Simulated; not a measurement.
# G0W0 on several functionals: AgSbO3 (Fd-3m)

Aim: G0W0 for AgSbO3 (Fd-3m) on several starting functionals, at one mesh, band count and screening cutoff.

Calculated with an electronic-structure code; G0W0 on several functionals, plane waves, PAW.

In doubt: one-shot GW on d or f shells is unsure, so the values of those runs are not to be relied on; masses and optical values from hybrid runs of this build are listed as unsure (steps 3, 4), which bears on the screening that GW takes from such a start.

**1. The starting structure**

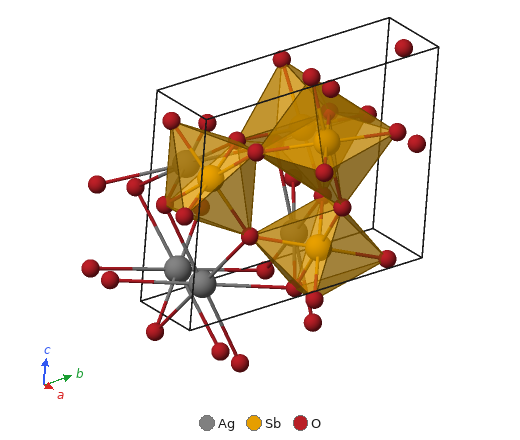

The cell as given, slightly off an axis (silver grey, antimony orange, oxygen red). Bonds to atoms that aren't drawn are left out. Some periodic images of atoms are drawn too.

The cell and positions come from the Crystallography Open Database and are kept as given unless a step says otherwise. Spin-orbit coupling is left out unless a step names it. The default PAW set here is soft_2. Its files were made with PBE.

**2. G0W0 on LDA**

G0W0 replaces the xc potential by the self-energy, built once from these orbitals. Only a window of levels is corrected, while the sums run over the empty bands that the input names.

This step: G0W0 on LDA, plane waves, PAW.

input.yaml

```yaml
crystal:
  lattice:
    - [0.0, 5.12212, 5.12212]
    - [5.12212, 0.0, 5.12212]
    - [5.12212, 5.12212, 0.0]
  atoms:
    - { symbol: Ag, position: [0.125, 0.125, 0.125] }
    - { symbol: Ag, position: [0.625, 0.125, 0.125] }
    - { symbol: Ag, position: [0.125, 0.125, 0.625] }
    - { symbol: Ag, position: [0.125, 0.625, 0.125] }
    - { symbol: Sb, position: [0.625, 0.625, 0.625] }
    - { symbol: Sb, position: [0.125, 0.625, 0.625] }
    - { symbol: Sb, position: [0.625, 0.625, 0.125] }
    - { symbol: Sb, position: [0.625, 0.125, 0.625] }
    - { symbol: O, position: [0.551006, 0.948994, 0.948994] }
    - { symbol: O, position: [0.698994, 0.301006, 0.698994] }
    - { symbol: O, position: [0.948994, 0.551006, 0.551006] }
    - { symbol: O, position: [0.301006, 0.698994, 0.301006] }
    - { symbol: O, position: [0.948994, 0.551006, 0.948994] }
    - { symbol: O, position: [0.698994, 0.698994, 0.301006] }
    - { symbol: O, position: [0.551006, 0.948994, 0.551006] }
    - { symbol: O, position: [0.301006, 0.301006, 0.698994] }
    - { symbol: O, position: [0.698994, 0.301006, 0.301006] }
    - { symbol: O, position: [0.948994, 0.948994, 0.551006] }
    - { symbol: O, position: [0.301006, 0.698994, 0.698994] }
    - { symbol: O, position: [0.551006, 0.551006, 0.948994] }
kpoints:
  mp_grid: { grid: [2, 2, 2] }
hamiltonian:
  xc: lda
scf:
  occupations: { method: fixed }
gw:
  n_empty_bands: 420
  ecut_chi: 78
  qp_bands: [v4, c4]
  qp_kpoints: band_edges
  screening: { model: contour_deformation }
```

Command:

```bash
$ dft run input.yaml --threads 24 --pin off --max-ram 82944MiB --backend cuda --events-out ev --progress --plain --runs-dir out --devices 1 --max-vram 78GiB
```

Numbers of over 12 decimals in the logs are rounded to 6 here.

Log:

```text
GPUs: using 1 of 1 available (devices: 1).
Engine: dft, aarch64-unknown-linux-gnu
Pseudopotentials: kind: paw
Pseudopotential: Ag, paw, valence charge 19, recommended cutoff 420 eV (normal), Ag.paw
Pseudopotential: Sb, paw, valence charge 15, recommended cutoff 420 eV (normal), Sb.paw
Pseudopotential: O, paw, valence charge 6, recommended cutoff 420 eV (normal), O.paw
Functional definition: SPW92
  exchange = slater_x
  correlation = pw_c
[...]
Crystal: 20 atoms, lattice volume = 268.769 Å³
Basis set: ecut = 420 eV, 5209 PW (Γ)
Bands: 125, of which v1, the nominal top of the filled ones, is band 104 counted from 1 (103 counted from 0)
Symmetry: 48 space group operations
Space group: Fd-3m (ITA 227), of the structure as read, at distance tolerance 6.5e-5 Å
k-points: 3 of 8
Non-local potential: Ag, projectors of the file, l = 0: 3, l = 1: 2, l = 2: 2, l = 3: 1
Non-local potential: Sb, projectors of the file, l = 0: 2, l = 1: 2, l = 2: 2, l = 3: 2
Non-local potential: O, projectors of the file, l = 0: 2, l = 1: 2, l = 2: 1
PAW form: soft (Blöchl's): semilocal exchange-correlation on the pseudo side does not see the compensation charge
PAW frozen core: Ag, regenerated for the run's functional, and the local potential with it (the file was generated under x = pbe(κ = 0.804, μ = 0.219515), c = pbe(β = 0.066725))
PAW frozen core: Sb, regenerated for the run's functional, and the local potential with it (the file was generated under x = pbe(κ = 0.804, μ = 0.219515), c = pbe(β = 0.066725))
PAW frozen core: O, regenerated for the run's functional, and the local potential with it (the file was generated under x = pbe(κ = 0.804, μ = 0.219515), c = pbe(β = 0.066725))
PAW one-centre angular grid: Ag, 590 points (default); XC on 64 Gauss nodes
PAW one-centre angular grid: Sb, 590 points (default); XC on 64 Gauss nodes
PAW one-centre angular grid: O, 110 points (default); XC on 64 Gauss nodes
Initial density: superposition of atomic densities (neutral atoms: chi_scale 0, normalization atom), corrected by the library's trained network
Initial wavefunctions: pseudopotential atomic-orbital guess
[...]
Functional: x = slater, c = lda
SCF iter   1: F=—  HF=-61827.770398 eV  |F-HF|=—  |Δ(HF+E_count)|=         —  Δρ=1.69e-2  dr2=6.41e-1  ethr=1.77e-3  ⟨swp⟩=4.0  Hψ=1318  notcnv=0  defer=57
preconditioner: auto → Resta (q_TF=auto, 2.614 Å⁻¹)  ε∞=4.0  [insulator: Δε(μ)=0.229 eV  Ē_g=17.418 eV  n_scr=64 (ndim 8)  ℏωp=30.0 eV  f_vac=0.075  ε∞_Penn≈4.0]
SCF iter   2: F=—  HF=-61827.585874 eV  |F-HF|=—  |Δ(HF+E_count)|=   1.85e-1  Δρ=4.12e-3  dr2=2.02e-2  ethr=3.08e-4  ⟨swp⟩=2.0  Hψ=593  notcnv=0  defer=57
SCF iter   3: F=—  HF=-61827.579214 eV  |F-HF|=—  |Δ(HF+E_count)|=   6.66e-3  Δρ=1.92e-3  dr2=5.02e-3  ethr=9.71e-6  ⟨swp⟩=2.0  Hψ=605  notcnv=0  defer=57
SCF iter   4: F=—  HF=-61827.577373 eV  |F-HF|=—  |Δ(HF+E_count)|=   1.84e-3  Δρ=2.94e-4  dr2=2.13e-4  ethr=2.41e-6  ⟨swp⟩=3.0  Hψ=636  notcnv=0  defer=57
SCF iter   5: F=—  HF=-61827.577335 eV  |F-HF|=—  |Δ(HF+E_count)|=   3.80e-5  Δρ=1.23e-4  dr2=3.38e-5  ethr=1.02e-7  ⟨swp⟩=2.0  Hψ=634  notcnv=0  defer=40
SCF iter   6: F=—  HF=-61827.577334 eV  |F-HF|=—  |Δ(HF+E_count)|=   1.50e-6  Δρ=3.35e-5  dr2=3.51e-6  ethr=1.62e-8  ⟨swp⟩=2.0  Hψ=634  notcnv=0  defer=40
SCF iter   7: F=—  HF=-61827.577334 eV  |F-HF|=—  |Δ(HF+E_count)|=   4.79e-7  Δρ=7.01e-6  dr2=1.61e-7  ethr=1.69e-9  ⟨swp⟩=2.0  Hψ=399  notcnv=0  defer=40
SCF iter   8: F=-61827.577334 eV  HF=-61827.577334 eV  |F-HF|=2.47e-10  |Δ(HF+E_count)|=   3.13e-8  Δρ=1.19e-6  dr2=3.58e-9  ethr=4.81e-11  ⟨swp⟩=11.3  Hψ=1479  notcnv=0
SCF 1 converged in 8 iterations: F = -61827.577334 eV  dr2 = 3.58e-9
  greatest PAW one-centre occupation: 1.002 electrons in one spin orbital (limit 2), on the Ag atom at site 2 (counted from 0), in its partial waves of l = 0
[...]
NSCF: frozen V_eff on 3 k-points
[...]
SCF converged after 8 iterations
[...]
k-point 2: bands = ["-79.6181", "-79.6181", "-79.6180", "-79.6180", "-43.3677", "-43.3677", "-43.3645", "-43.3645", "-43.1333", "-43.1333", "-43.1325", "-43.1325", "-43.1322", "-43.1322", "-43.1314", "-43.1314", "-19.6905", "-19.6905", "-19.6252", "-19.6252", "-19.6225", "-19.6225", "-19.5570", "-19.5570", "-19.3804", "-19.3804", "-19.3642", "-19.3642", "-19.3557", "-19.3557", "-19.3504", "-19.3504", "-19.3441", "- [...]
--- G₀W₀: contour deformation, 8 samples at zero and on the imaginary axis and 2 off it, 8 q-points, 420 empty bands' worth ---
  eigenvalues of the whole cell's RPA ε∞ on this k-mesh (on a slab, of 1 + 4πα/V) = 5.1997, 5.1997, 5.1997; static W/v taken at q = 0 is 0.192320
  gw.qp_kpoints: band_edges: 3 of 3 stored k-points solved, in 1 pass; an edge of the gap read off the rows below is read off those points alone
    ik  band        ε_KS         Σx   Σc(E_QP)       V_xc       Z   E_QP_lin       E_QP  E_QP is
     0   101      9.2500   -32.4237     5.2353   -26.7111  0.7369     8.7659     8.7727  root
     0   102      9.3574   -32.0031     5.4521   -26.0744  0.7363     8.8747     8.8809  root
     0   103      9.3574   -32.0031     5.4521   -26.0744  0.7363     8.8747     8.8809  root
     0   104      9.3574   -32.0031     5.4521   -26.0744  0.7363     8.8747     8.8809  root
     0   105      9.7209   -14.6273    -3.2733   -18.9446  0.8011    10.7807    10.7649  root
     0   106     12.0854    -4.8603    -3.8230    -9.2958  0.8116    12.7048    12.6979  root
     0   107     12.2230   -13.3232    -3.7901   -18.4614  0.7903    13.6104    13.5710  root
     0   108     14.4469   -11.0926    -4.7116   -17.1663  0.7764    15.8685    15.8090  root
     1   101      9.2078   -32.2095     5.2678   -26.4727  0.7360     8.7322     8.7389  root
     1   102      9.2493   -32.4641     5.3689   -26.5941  0.7354     8.7405     8.7481  root
     1   103      9.2493   -32.4641     5.3689   -26.5941  0.7354     8.7405     8.7481  root
     1   104      9.3529   -31.6999     5.4192   -25.8316  0.7364     8.8984     8.9038  root
     1   105     11.8397   -12.8380    -3.5277   -17.5138  0.7907    13.0129    12.9878  root
     1   106     12.0369   -13.6708    -3.1728   -17.8919  0.7810    13.1065    13.0853  root
     1   107     12.7303   -12.2500    -3.7592   -17.2589  0.7861    14.0143    13.9801  root
     1   108     13.5611   -15.2698    -4.1173   -21.0596  0.7786    15.3110    15.2336  root
     2   101      9.1709   -31.5938     5.3398   -25.7998  0.7344     8.7104     8.7167  root
     2   102      9.1709   -31.5938     5.3398   -25.7998  0.7344     8.7104     8.7167  root
     2   103      9.3027   -32.1796     5.3348   -26.3786  0.7366     8.8306     8.8366  root
     2   104      9.3027   -32.1796     5.3348   -26.3786  0.7366     8.8306     8.8366  root
     2   105     12.1894   -12.9705    -3.3979   -17.4508  0.7840    13.2955    13.2718  root
     2   106     12.1894   -12.9705    -3.3979   -17.4508  0.7840    13.2955    13.2718  root
     2   107     13.0422   -14.5674    -3.9633   -20.0717  0.7825    14.6420    14.5831  root
     2   108     13.0422   -14.5674    -3.9633   -20.0717  0.7825    14.6420    14.5831  root
```

Run time: 3 s. Hardware: 1 × NVIDIA GB200 (shared by 2 runs) with 24 threads of Arm Neoverse V2, shared host; peak memory 1.6 GiB; 6.5 s of CPU time.

Numbers from this step:

| Property | Result |
| --- | --- |
| bands summed | 524 |
| RPA ε∞ on this mesh (eigenvalues) | 5.200, 5.200, 5.200 |
| plane waves in the screening matrix | 411 |
| q-points in the mesh | 8 |
| G0W0 gap on the mesh | 1.861 eV |
| k of the valence top | 0, 0, -0.5 |
| k of the conduction bottom | 0, 0, 0 |
| starting gap on the mesh | 0.3636 eV |
| Z at the valence top | 0.7364 |
| Z at the conduction bottom | 0.8011 |
| least direct G0W0 gap on the computed points | 1.884 eV |

The gap on the mesh goes from 0.36 eV to 1.86 eV, a correction of +1.50 eV. Between the two edge states, bare exchange in place of the xc potential would open the gap by 10.19 eV, and correlation takes back 8.69 eV.

**3. G0W0 on HSE06**

The same correction from a different start measures what one shot leaves open.

This step: G0W0 on HSE06, plane waves, PAW.

Changes to input.yaml since step 2:

```diff
@@ -29,3 +29,3 @@
 hamiltonian:
-  xc: lda
+  xc: hse06
 scf:
```

Log:

```text
GPUs: using 1 of 1 available (devices: 1).
[...]
davidson cushion auto → on  (no smearing: the cushion is to keep the highest requested band from converging to the state above it; pin scf.eigensolver.cushion to override)
[...]
Crystal: 20 atoms, lattice volume = 268.769 Å³
Basis set: ecut = 420 eV, 5209 PW (Γ)
Bands: 125, of which v1, the nominal top of the filled ones, is band 104 counted from 1 (103 counted from 0)
Symmetry: 48 space group operations
[...]
k-points: 3 of 8
[...]
SCF iter   1: F=—  HF=-63098.181537 eV  |F-HF|=—  |Δ(HF+E_count)|=         —  Δρ=3.01e-3  dr2=2.82e-2  ethr=1.77e-3  ⟨swp⟩=9.0  Hψ=1622  notcnv=0
[...]
SCF iter   2: F=—  HF=-63098.179469 eV  |F-HF|=—  |Δ(HF+E_count)|=   2.07e-3  Δρ=1.69e-3  dr2=5.11e-3  ethr=1.36e-5  ⟨swp⟩=5.0  Hψ=1155  notcnv=0
[...]
SCF iter   5: F=-63098.179357 eV  HF=-63098.179350 eV  |F-HF|=7.52e-6  |Δ(HF+E_count)|=   7.38e-5  Δρ=5.89e-5  dr2=3.57e-6  ethr=1.72e-9  ⟨swp⟩=3.3  Hψ=1901  notcnv=0
SCF 1 stopped early in 5 iterations: F = -63098.179357 eV  dr2 = 3.57e-6
[...]
Exchange kernel: α = 0.2500, screened, ω = 0.2079 Å⁻¹, Wigner–Seitz truncation, v(0) = 1008.8621 eV·Å³, q-mesh 2×2×2, nearest image of the exchange supercell L = 14.49 Å, pair-density grid 32×32×32, without the augmentation charges, whose exchange is taken in its separable form by FFT convolution over the k-point mesh (sized by the pseudopotential files, 40×40×40 at the most), smooth part of the exact exchange by density-matrix convolution in up to 1.99 GiB of GPU memory as planned if the GPU has room (build and FFT work areas not counted)
Frozen-core exchange: fock
[...]
hybrid outer 1: dexx = +9.912e-2 eV, tail = 4.09e-4 eV
[...]
SCF 3 converged in 4 iterations: F = -63126.728515 eV  dr2 = 3.88e-8
[...]
hybrid outer 2: dexx = +4.248e-6 eV, tail = 1.93e-7 eV, Δε = 3.49e-3 eV (about 1.09e-4 eV left of the loop's levels)
[...]
guard bands above this table: 12 of the run's 125 bands. The solve was not asked for them (output.publish_guard_bands: true or output.eigenvalues: true publishes all)
[...]
0   101      8.3619   -31.9864     4.6010   -27.5118  0.7944     8.4882     8.4884  root
     0   102      8.4201   -31.6637     4.8319   -26.9870  0.7915     8.5750     8.5753  root
     0   103      8.4201   -31.6637     4.8319   -26.9870  0.7915     8.5750     8.5753  root
     0   104      8.4201   -31.6637     4.8319   -26.9870  0.7915     8.5750     8.5753  root
     0   105     10.6502   -12.8829    -3.3076   -16.9180  0.8468    11.3813    11.3779  root
     0   106     12.9198    -4.3482    -3.5332    -8.0183  0.8533    13.0569    13.0567  root
     0   107     13.3378   -12.3932    -3.5531   -16.8646  0.8365    14.2633    14.2561  root
     0   108     15.8080   -10.2987    -4.2243   -15.3505  0.8259    16.6438    16.6355  root
[...]
2   105     13.1148   -10.9397    -3.2890   -14.9039  0.8347    13.7940    13.7900  root
     2   106     13.1148   -10.9397    -3.2890   -14.9039  0.8347    13.7940    13.7900  root
     2   107     14.2415   -13.9896    -3.6492   -18.7702  0.8290    15.3851    15.3730  root
     2   108     14.2415   -13.9896    -3.6492   -18.7702  0.8290    15.3851    15.3730  root
```

Wall time 15 s (1 × NVIDIA GB200 (shared by 2 runs) with 24 threads); peak memory 2 GiB; 82 s of CPU time.

Numbers from this step:

```yaml
bands_summed: 524
rpa_eps_infinity_on_this_mesh_eigenvalues: 3.569, 3.569, 3.569
plane_waves_in_the_screening_matrix: 411
q_points_in_the_mesh: 8
g0w0_gap_on_the_mesh: 2.771 eV
k_of_the_valence_top: 0, 0, -0.5
k_of_the_conduction_bottom: 0, 0, 0
starting_gap_on_the_mesh: 2.218 eV
z_at_the_valence_top: 0.7913
z_at_the_conduction_bottom: 0.8468
least_direct_g0w0_gap_on_the_computed_points: 2.803 eV
```

Against the run with 2×2×2 mesh, 420 empty bands, screening to 78 eV on LDA, the gap moves by +0.91 eV, while the start moved by +1.85 eV.

**4. G0W0 on PBE0**

This step: G0W0 on PBE0, plane waves, PAW.

Changes to input.yaml since step 3:

```diff
@@ -29,3 +29,3 @@
 hamiltonian:
-  xc: hse06
+  xc: pbe0
 scf:
```

Log:

```text
GPUs: using 1 of 1 available (devices: 1).
[...]
Crystal: 20 atoms, lattice volume = 268.769 Å³
Basis set: ecut = 420 eV, 5209 PW (Γ)
Bands: 125, of which v1, the nominal top of the filled ones, is band 104 counted from 1 (103 counted from 0)
Symmetry: 48 space group operations
[...]
k-points: 3 of 8
[...]
0   106     13.2428    -4.3494    -3.4347    -7.6992  0.8637    13.1580    13.1579  root
     0   107     13.7086   -12.3812    -3.4518   -16.4823  0.8471    14.3607    14.3579  root
     0   108     16.1865   -10.2496    -4.0944   -14.9207  0.8383    16.7660    16.7631  root
[...]
2   105     13.4723   -10.9061    -3.1917   -14.5146  0.8459    13.8902    13.8891  root
     2   106     13.4723   -10.9061    -3.1917   -14.5146  0.8459    13.8902    13.8891  root
     2   107     14.6159   -13.9738    -3.5388   -18.3821  0.8398    15.4908    15.4854  root
     2   108     14.6159   -13.9738    -3.5388   -18.3821  0.8398    15.4908    15.4854  root
```

It took 18 s on 1 × NVIDIA GB200 (shared by 2 runs) with 24 threads; peak memory 2.1 GiB; 83 s of CPU time.

This step gave:

```yaml
bands_summed: 524
rpa_eps_infinity_on_this_mesh_eigenvalues: 3.366, 3.366, 3.366
plane_waves_in_the_screening_matrix: 411
g0w0_gap_on_the_mesh: 3.006 eV
k_of_the_valence_top: 0, 0, -0.5
k_of_the_conduction_bottom: 0, 0, 0
starting_gap_on_the_mesh: 2.954 eV
least_direct_g0w0_gap_on_the_computed_points: 3.039 eV
```

Against the run with 2×2×2 mesh, 420 empty bands, screening to 78 eV on HSE06, the gap moves by +0.23 eV, while the start moved by +0.74 eV.

**5. The starts together**

All on the 2×2×2 mesh with 420 empty bands and screening to 78 eV. Times are wall times on 1 × NVIDIA GB200 (shared by 2 runs) with 24 threads of Arm Neoverse V2, shared host, good to a factor of about two.

| start | starting gap (eV) | shift (eV) | G0W0 gap (eV) | RPA ε∞ (harmonic mean) | Z (valence, conduction) | time |
| --- | --- | --- | --- | --- | --- | --- |
| LDA | 0.36 | +1.50 | 1.86 | 5.20 | 0.74, 0.80 | 3 s |
| HSE06 | 2.22 | +0.55 | 2.77 | 3.57 | 0.79, 0.85 | 15 s |
| PBE0 | 2.95 | +0.05 | 3.01 | 3.37 | 0.80, 0.86 | 18 s |

How the two edges are built up, in eV (the quasiparticle level is the starting level plus Σx plus Σc less Vxc):

| run | edge | start | Σx | Σc | Vxc | Z | QP |
| --- | --- | --- | --- | --- | --- | --- | --- |
| LDA | valence top | 9.35 | -31.70 | 5.42 | -25.83 | 0.74 | 8.90 |
| LDA | conduction bottom | 9.72 | -14.63 | -3.27 | -18.94 | 0.80 | 10.76 |
| HSE06 | valence top | 8.43 | -31.40 | 4.82 | -26.76 | 0.79 | 8.61 |
| HSE06 | conduction bottom | 10.65 | -12.88 | -3.31 | -16.92 | 0.85 | 11.38 |
| PBE0 | valence top | 8.03 | -31.38 | 4.67 | -27.14 | 0.80 | 8.46 |
| PBE0 | conduction bottom | 10.98 | -12.88 | -3.23 | -16.58 | 0.86 | 11.46 |

For a hybrid start, Vxc holds its share of exact exchange.

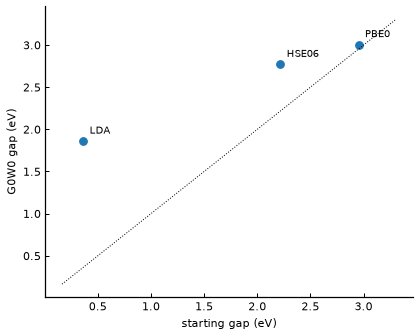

G0W0 gap against starting gap; on the dotted line the correction would vanish.

**6. What came out**

```yaml
g0w0_lda: 1.86 eV (start 0.36 eV)
g0w0_hse06: 2.77 eV (start 2.22 eV)
g0w0_pbe0: 3.01 eV (start 2.95 eV)
known_limits: not at the basis limit; d shell near the gap, gap tends to lie low; no spin-orbit coupling; coarse k mesh
```

The starting gaps span 2.59 eV and the G0W0 gaps 1.14 eV. Between LDA and PBE0, 1.14 eV of the 2.59 eV survives, 44 %. The smallest correction, +0.05 eV, is on PBE0, the start nearest to reproducing itself. Bands and cutoff are finite, so the gap is not at the basis limit. The miss can reach some tenths of an eV and take either sign; the mesh is an error of its own. The 2×2×2 mesh is coarse for this cell (its supercell is 14 Å along the shortest edge). The RPA ε∞ on it, from the LDA start, is 5.20; such meshes misread the long-range screening, most where the gap is narrow. The program warns that the mesh is coarse for exact exchange, which bears on the hybrid start's gap. A d shell, filled or nearly so, lies near the gap. One-shot GW converges very slowly in bands there, not always from below, and on a semilocal start the gap tends to come out low; starts rich in exact exchange can overshoot instead. The many-body steps are scalar-relativistic: spin-orbit coupling is not in them.

[Paths, hosts, dates, memory and timing lines, banners, echoed tables and standing remarks are left out of the program output.]

[Logs are printed without paths, hosts, clocks, repeated set-up lines and the standing remarks that a program may print on its own settings, such as how far it seeks lower states.]

[Runs of the session that timed out or met a known fault of the program may be left out.]

[Cells called generated may have been cut or substituted from an entry of the Crystallography Open Database or the Materials Project.]

[Hosts, paths, dates, database ids (printed as entryN), source tags and the programs' standing remarks are cut or masked in the printed files.]
